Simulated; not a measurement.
**HfV2: single-point calculation**

HfV2 (Fd-3m, 6 atoms in the cell), computed with DFT, PBE, plane waves, PAW, no spin polarisation.

The structure derives from an entry of the Crystallography Open Database. Figures and captions count atoms from 1; the log counts them from 0 in places.

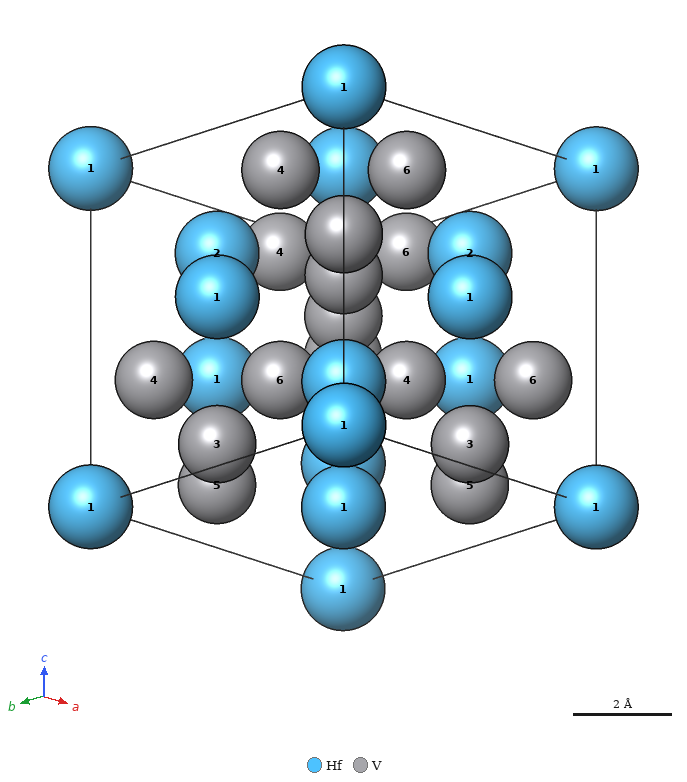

**Figure 1.** The input geometry (spheres-only view of the cell 4 times as large as that of the calculation, set on its symmetry axes, seen at an oblique angle; atoms are numbered from 1 in the order of the input).

### Key numbers

```csv
quantity,value
outcome,converged
space group (tolerance 0.01 Å),Fd-3m (227)
electrons treated,104
free energy,−43092.6436 eV
Fermi energy,17.622 eV
gap on the k-point mesh,none (metallic)
pressure,0.00 GPa
largest force (length of the vector),under 0.001 eV/Å
hardware,"1 thread of Intel Xeon @ 2.60GHz (Ice Lake), 24 GiB of memory available, shared host"
wall time,38 s
peak memory,0.61 GiB
```

### Notes

These settings are looser than, or depart from, a standard set-up, so the numbers are not reference values for this system. Results for this metal are sensitive to the k-point mesh. The run has no spin polarisation, so a magnetic state may lie lower. Spin–orbit coupling is left out, which matters for Hf.

### Input
```yaml
crystal:
  lattice:
    - [0.0, 3.6728978802, 3.6728978802]
    - [3.6728978802, 0.0, 3.6728978802]
    - [3.6728978802, 3.6728978802, 0.0]
  atoms:
    - { symbol: Hf, position: [0.0, 0.0, 0.0] }
    - { symbol: Hf, position: [0.25, 0.25, 0.25] }
    - { symbol: V, position: [0.625, 0.625, 0.625] }
    - { symbol: V, position: [0.125, 0.625, 0.625] }
    - { symbol: V, position: [0.625, 0.625, 0.125] }
    - { symbol: V, position: [0.625, 0.125, 0.625] }
basis:
  ecutwfc: 420
kpoints:
  mp_grid: { grid: [4, 4, 4] }
  band_path:
    path:
      - [[0.0, 0.0, 0.0], [0.5, 0.0, 0.5], [0.625, 0.25, 0.625]]
      - [[0.375, 0.375, 0.75], [0.0, 0.0, 0.0], [0.5, 0.5, 0.5], [0.5, 0.25, 0.75], [0.5, 0.0, 0.5]]
    npoints: 14
hamiltonian:
  xc: pbe
scf:
  occupations: { method: fermi_dirac, width: 0.15 }
  n_extra_bands: 15
output:
  forces: true
  stress: true
  eigenvalues: true
  populations: true
  dos: { projected: true, de: 0.02, nscf_kmesh: { grid: [6, 6, 6] } }
  bader: true
  write_density: true
  write_potential: true
  elf: true
  volumetric_format: npy
```

Run as:
```bash
dft run input.yaml --threads 1 --pin off --max-ram 2560MiB --backend cpu --events-out ev --progress --plain --runs-dir out
```

### Output
```
scf.n_extra_bands = 15 over 52 filled bands (N_el = 104.0): the run solves 67 bands
Engine: dft, x86_64-unknown-linux-gnu
Pseudopotentials: kind: paw
Pseudopotential: Hf, paw, valence charge 26, recommended cutoff 420 eV (normal), Hf.paw
Pseudopotential: V, paw, valence charge 13, recommended cutoff 420 eV (normal), V.paw
Functional definition: PBE
  parameter kappa = 0.804
  parameter beta = 0.06672455060314922
  exchange = pbe_x(kappa = kappa, mu = beta*pi^2/3)
  correlation = pbe_c(beta = beta)
Crystal: 6 atoms, lattice volume = 99.096 Å³
Basis set: ecut = 420 eV, 1917 PW (Γ), exchange–correlation on 72×72×72 points (8 copies of the dense FFT grid, shifted against one another)
Bands: 67, of which v1, the nominal top of the filled ones, is band 52 counted from 1 (51 counted from 0)
Symmetry: 48 space group operations
Space group: Fd-3m (ITA 227), of the structure as read, at distance tolerance 4.6e-5 Å
k-points: 8 of 64
Non-local potential: Hf, projectors of the file, l = 0: 3, l = 1: 2, l = 2: 2, l = 3: 3
Non-local potential: V, projectors of the file, l = 0: 3, l = 1: 2, l = 2: 3, l = 3: 1
PAW form: soft (Blöchl's): semilocal exchange-correlation on the pseudo side does not see the compensation charge
PAW one-centre angular grid: Hf, 590 points (default); XC on 64 Gauss nodes
PAW one-centre angular grid: V, 590 points (default); XC on 64 Gauss nodes
Initial density: superposition of atomic densities (neutral atoms: chi_scale 0, normalization atom), corrected by the library's trained network
Initial wavefunctions: pseudopotential atomic-orbital guess
Functional: x = pbe(κ = 0.804, μ = 0.2195149727645171), c = pbe(β = 0.06672455060314922)
SCF iter   1: F=—  HF=-43092.643760 eV  |F-HF|=—  |Δ(HF+E_count)|=         —  Δρ=2.33e-3  dr2=7.86e-3  ethr=1.77e-3  ⟨swp⟩=3.8  Hψ=1548  notcnv=0
preconditioner: auto → Kerker (q_TF=auto, 2.750 Å⁻¹)  [metal: Δε(μ)=0.082 eV  Ē_g=12.539 eV  σ=0.150 eV  W_gap=0.14  n_scr=26 (ndim 8)  ℏωp=30.8 eV  f_vac=0.000  D(μ)=12.19/eV (n_scr^D=168)]
SCF iter   2: F=—  HF=-43092.643671 eV  |F-HF|=—  |Δ(HF+E_count)|=   8.90e-5  Δρ=1.25e-3  dr2=2.40e-3  ethr=7.55e-6  ⟨swp⟩=2.0  Hψ=723  notcnv=0
SCF iter   3: F=—  HF=-43092.643596 eV  |F-HF|=—  |Δ(HF+E_count)|=   7.50e-5  Δρ=2.03e-4  dr2=3.76e-5  ethr=2.30e-6  ⟨swp⟩=1.9  Hψ=574  notcnv=0
SCF iter   4: F=—  HF=-43092.643601 eV  |F-HF|=—  |Δ(HF+E_count)|=   4.51e-6  Δρ=9.00e-5  dr2=1.12e-5  ethr=3.62e-8  ⟨swp⟩=2.1  Hψ=812  notcnv=0
SCF iter   5: F=—  HF=-43092.643594 eV  |F-HF|=—  |Δ(HF+E_count)|=   6.88e-6  Δρ=3.99e-5  dr2=1.14e-6  ethr=1.08e-8  ⟨swp⟩=2.0  Hψ=924  notcnv=0
SCF iter   6: F=-43092.643594 eV  HF=-43092.643594 eV  |F-HF|=3.58e-9  |Δ(HF+E_count)|=   3.52e-7  Δρ=1.16e-5  dr2=8.37e-8  ethr=9.62e-11  ⟨swp⟩=6.6  Hψ=3388  notcnv=0
SCF 1 converged in 6 iterations: F = -43092.643594 eV  dr2 = 8.37e-8
  greatest PAW one-centre occupation: 1.000 electrons in one spin orbital (limit 2), on the V atom at site 3 (counted from 0), in its partial waves of l = 0
NSCF: frozen V_eff on 86 k-points
NSCF: frozen V_eff on 16 k-points
SCF converged after 6 iterations
Free energy (F): -43092.643594 eV
Harris-Foulkes:  -43092.643594 eV  (|F-HF|=3.58e-9)
Internal energy: -43091.766698 eV  (E = F + TS)
E sigma→0 (E₀):  -43092.205146 eV
Entropy (-TS):   -0.876896 eV (-146.149 meV/atom)
Fermi energy:    17.621666 eV
--- Per-component energies (eV) ---
  E_band       = -518.533426
  E_kinetic    = 2192.237517
  E_local      = -13965.140032  (includes V_loc(G=0)·N_el)
  E_nonlocal   = -2668.498224
  E_hartree    = 6531.925645
  E_xc         = -1121.183050
  E_vxc        = -1192.803948  (∫ρ·V_xc dr)
  E_paw        = -18307.253263  (= ΣΔE_a)
  E_vpaw       = 2051.832718  (= ΣTr[D̂ρ^β])
  E_aug_tail   = 0.001103  (compensation charges beyond the density's cutoff)
  E_ewald      = -15753.856394
  E_smearing   = -0.876896  (= −TS)
  E_closure    = 0.000000  (closes the sum)
  Σ components = -43092.643594   (vs F -43092.643594, Δ=0.00e0)
--- Forces (eV/Å), atoms counted from 1 ---
  atom   1  Hf    -0.00000000     0.00000000     0.00000000
  atom   2  Hf     0.00000000     0.00000000     0.00000000
  atom   3  V      0.00000000    -0.00000000     0.00000000
  atom   4  V      0.00000000    -0.00000000    -0.00000000
  atom   5  V      0.00000000    -0.00000000     0.00000000
  atom   6  V      0.00000000    -0.00000000    -0.00000000
  max |Σ_I F_I| component: 5.81e-28 eV/Å
--- Stress (GPa, compression-positive) ---
        0.002785      -0.000000       0.000000
       -0.000000       0.002785       0.000000
       -0.000000       0.000000       0.002785
  P = ⅓ Tr σ = 0.0028 GPa (0.028 kbar)
--- Band table (eV; the first three rows and the last of 8) ---
  k-point 0: bands = ["-45.9021", "-45.7335", "-45.7335", "-45.7335", "-43.4207", "-43.3828", "-20.2758", "-19.8963", "-19.8963", "-19.8963", "-19.7769", "-19.7769", "-19.4419", "-19.4419", "-19.4419", "-19.2836", "-19.2836", "-19.2836", "-12.1956", "-12.1956", "-12.1956", "-11.9708", "-11.9708", "-11.9708", "6.5969", "6.6092", "6.6092", "6.6092", "6.6158", "6.6158", "6.6158", "6.6336", "6.6336", "6.6336", "6.6403", "6.6403", "6.6403", "6.6426", "10.9959", "14.5036", "15.3945", "15.3945", "15.3945", "16.2676", "16.2676", "16.2676", "16.9670", "16.9670", "17.2719", "17.2719", "18.0052", "18.0052", "18.0052", "19.2233", "19.2233", "19.2233", "19.5794", "19.5794", "19.7715", "19.7715", "19.7715", "20.0588", "21.1588", "21.1588", "21.1588", "21.6588", "21.6588"]
  k-point 1: bands = ["-45.8845", "-45.7514", "-45.7335", "-45.7335", "-43.4170", "-43.3868", "-20.1948", "-19.8630", "-19.8630", "-19.8626", "-19.7507", "-19.7507", "-19.4917", "-19.4917", "-19.4418", "-19.4058", "-19.2966", "-19.2966", "-12.2026", "-12.2026", "-12.1870", "-11.9843", "-11.9623", "-11.9623", "6.6000", "6.6089", "6.6090", "6.6090", "6.6162", "6.6202", "6.6202", "6.6293", "6.6293", "6.6324", "6.6394", "6.6394", "6.6402", "6.6404", "11.6795", "14.6252", "15.3937", "15.4272", "15.4272", "15.6682", "16.4593", "16.4593", "17.0971", "17.0971", "17.4009", "17.4009", "17.4215", "17.7747", "17.7747", "18.7944", "19.2909", "19.2909", "19.3805", "19.4904", "19.4904", "19.7158", "19.9205", "19.9205", "20.8004", "20.8004", "21.5914", "21.5914", "21.6586"]
  k-point 2: bands = ["-45.8599", "-45.7762", "-45.7335", "-45.7335", "-43.4117", "-43.3924", "-20.1108", "-19.8407", "-19.8407", "-19.7184", "-19.6486", "-19.6486", "-19.6414", "-19.6104", "-19.6104", "-19.4417", "-19.3056", "-19.3056", "-12.2090", "-12.2090", "-12.1892", "-11.9866", "-11.9543", "-11.9543", "6.6037", "6.6085", "6.6150", "6.6150", "6.6151", "6.6151", "6.6158", "6.6307", "6.6322", "6.6322", "6.6346", "6.6346", "6.6388", "6.6405", "13.2159", "13.5844", "14.7702", "15.5132", "15.5132", "16.1672", "16.8022", "16.8022", "17.1328", "17.1328", "17.3040", "17.3290", "17.3290", "17.5688", "17.5879", "17.5879", "19.5912", "19.5912", "19.6454", "19.6454", "19.6616", "19.7486", "19.7486", "19.9379", "20.0864", "20.0864", "21.1061", "21.6584", "21.7614"]
  k-point 7: bands = ["-45.8181", "-45.8181", "-45.7336", "-45.7336", "-43.4022", "-43.4022", "-19.9166", "-19.9166", "-19.7836", "-19.7836", "-19.6503", "-19.6503", "-19.6448", "-19.6448", "-19.5095", "-19.5095", "-19.3613", "-19.3613", "-12.2345", "-12.2345", "-12.0835", "-12.0835", "-11.9334", "-11.9334", "6.6073", "6.6073", "6.6149", "6.6149", "6.6166", "6.6166", "6.6246", "6.6246", "6.6285", "6.6285", "6.6343", "6.6343", "6.6389", "6.6389", "14.3276", "14.3276", "14.5411", "14.5411", "16.2210", "16.2210", "16.5407", "16.5407", "16.9894", "16.9894", "17.0050", "17.0050", "17.5487", "17.5487", "17.7919", "17.7919", "18.1974", "18.1974", "19.1047", "19.1047", "20.2010", "20.2010", "20.3166", "20.3166", "20.8109", "20.8109", "21.3165", "21.3165", "22.1937"]
--- Löwdin populations: 6 sites ---
  site symbol       q [e]
     0     Hf     26.0521
     1     Hf     26.0521
     2      V     12.8066
     3      V     12.8066
     4      V     12.8066
     5      V     12.8066
  spilling = 0.006437 (of n_electrons = 104.000000)
--- Bader charges: 6 sites ---
  site symbol  charge [e]  shift [e]
     0     Hf      0.7777     0.0000
     1     Hf      0.7777     0.0000
     2      V     -0.3888     0.0000
     3      V     -0.3888     0.0000
     4      V     -0.3888     0.0000
     5      V     -0.3888     0.0000
  estimated error of the sums over rays = 3.9e-4 e
```
